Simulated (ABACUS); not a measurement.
## A series of single points on CoO

System: CoO (2 atoms in the cell).
Method: Kohn-Sham DFT of a periodic cell, PBE, PseudoDojo NC SR 0.4.1 PBE standard, spin-polarised (ABACUS 3.10.1).

The 7 runs differ only in the geometry, by an even scaling of the cell at fixed fractional positions. The structure derives from a Materials Project entry.

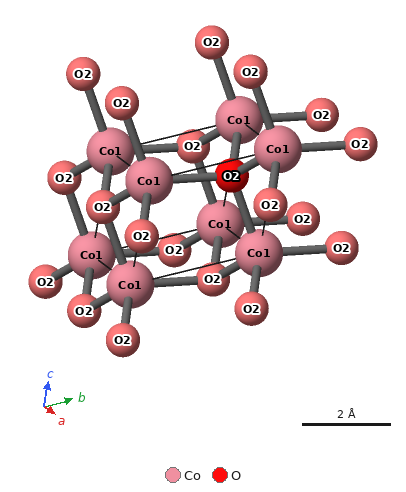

Figure 1. The structure of run 4 (ball-and-stick view of the cell of the calculation, seen slightly off an axis; neighbours outside the cell are drawn fainter; atoms are numbered from 1 in the order of the input).

### Input file of run 4
```
INPUT_PARAMETERS
suffix              CoO
calculation         scf
basis_type          pw
pseudo_dir          ./
symmetry            1
dft_functional      pbe
ecutwfc             97
pseudo_rcut         10
nspin               2
nbands              17
ks_solver           dav
smearing_method     fd
smearing_sigma      0.00367493
scf_thr             1e-08
scf_nmax            100
mixing_type         broyden
mixing_beta         0.4
cal_force           1
cal_stress          1
kpar                4
```

### File STRU of run 4
```
ATOMIC_SPECIES
Co 58.9332 Co.upf
O 15.9990 O.upf

LATTICE_CONSTANT
1.8897261246

LATTICE_VECTORS
1.6022198417 0.9250420569 2.5664708903
-1.6022198417 0.9250420569 2.5664708903
0.0000000000 -1.8500841138 2.5664708903

ATOMIC_POSITIONS
Direct

Co
0.0
1
0.9989783200 0.9989783200 0.9989783200 1 1 1 mag 2

O
0.0
1
0.7510210300 0.7510210300 0.7510210300 1 1 1 mag 0
```

### File KPT of run 4
```
K_POINTS
0
Gamma
10 10 10 0 0 0
```

Command:
```bash
OMP_NUM_THREADS=1 mpirun -np 4 abacus > log
```

Run 2 differs from it as follows:
```diff
-1.6022198417 0.9250420569 2.5664708903
--1.6022198417 0.9250420569 2.5664708903
-0.0000000000 -1.8500841138 2.5664708903
+1.5805655677 0.9125399560 2.5317845992
+-1.5805655677 0.9125399560 2.5317845992
+0.0000000000 -1.8250799120 2.5317845992
```

### Results, with one run withheld

| run | volume per atom (Å³) | free energy per atom, from the lowest run given (meV) | pressure (GPa) |
| --- | --- | --- | --- |
| 1 | 10.727 | 20.18 | 8.87 |
| 2 | 10.955 | ? | ? |
| 3 | 11.183 | 2.76 | 3.28 |
| 4 | 11.411 | 0.00 | 0.57 |
| 5 | 11.640 | 0.98 | −1.97 |
| 6 | 11.868 | 5.45 | −4.33 |
| 7 | 12.096 | 13.16 | −6.52 |

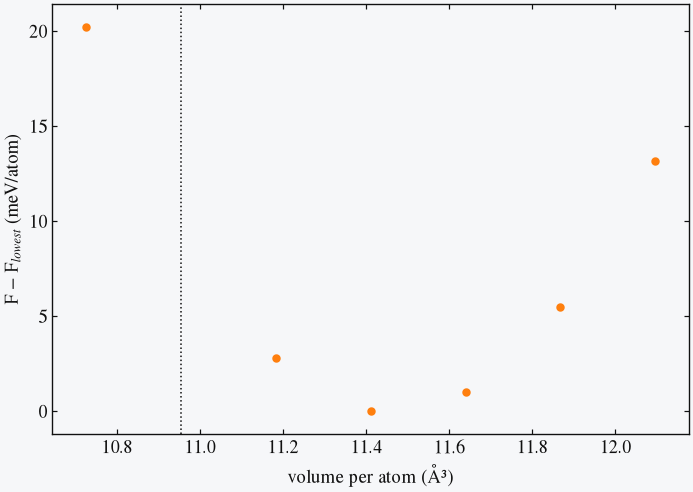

Figure 2. Free energy per atom of the runs given; the dotted line marks run 2.

Fit the runs given and predict run 2.

A cubic polynomial in V^(−2/3) (the Birch–Murnaghan form), fitted to the 6 runs given, misses them by at most 0.01 meV per atom. With x = V^(−2/3) − 0.19659 Å⁻², it reads F = −0.082254 − 51.94 x + 2.6813e+05 x² − 1.3908e+06 x³ (meV per atom). At run 2 it gives 9.40 meV per atom, and the run itself gives 9.46. The slope of the fit gives a pressure −dF/dV of 6.10 GPa there, and the run prints 6.08 GPa. The fit has its minimum at 11.464 Å³ per atom, where V d²F/dV² gives 129 GPa. Cell shape and fractional positions are held, so this is the stiffness under even scaling; the relaxed bulk modulus wasn't computed.

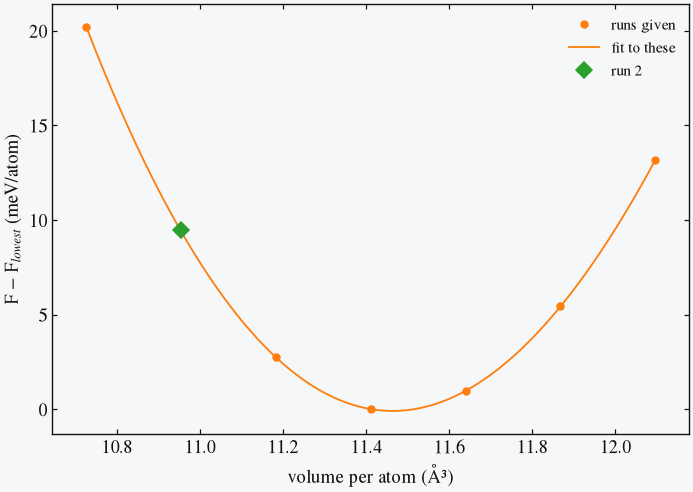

Figure 3. The fit and the withheld run.

### Some lines of the output (run 2)
```
[...]
 E_Fermi        0.8734877020         11.8844098800
 E_Fermi        0.8775086050         11.9391170718
 E_Fermi        0.8801993017         11.9757258782
 E_Fermi        0.8821599339         12.0024016477
 E_Fermi        0.8828779335         12.0121705342
 E_Fermi        0.8828814103         12.0122178386
 E_Fermi        0.8828474338         12.0117555640
 E_Fermi        0.8828660752         12.0120091938
 E_KS(sigma->0) -339.0861746775      -4613.5040886366
 E_Fermi        0.8828662690         12.0120118298
 final etot is -4613.5130894 eV
 EFERMI = 12.01201183 eV
 TOTAL-PRESSURE: 60.785994 KBAR
 !FINAL_ETOT_IS -4613.5130894158319279 eV
```

Run times: 7 timed runs behind this (PBE equation of state; inputs of 2 atoms) took 82 to 85 s of wall time each (median 84 s), on 4 MPI ranks of Intel Xeon Platinum 8259CL (Skylake/Cascade Lake). The hosts were shared, so the times are rough.
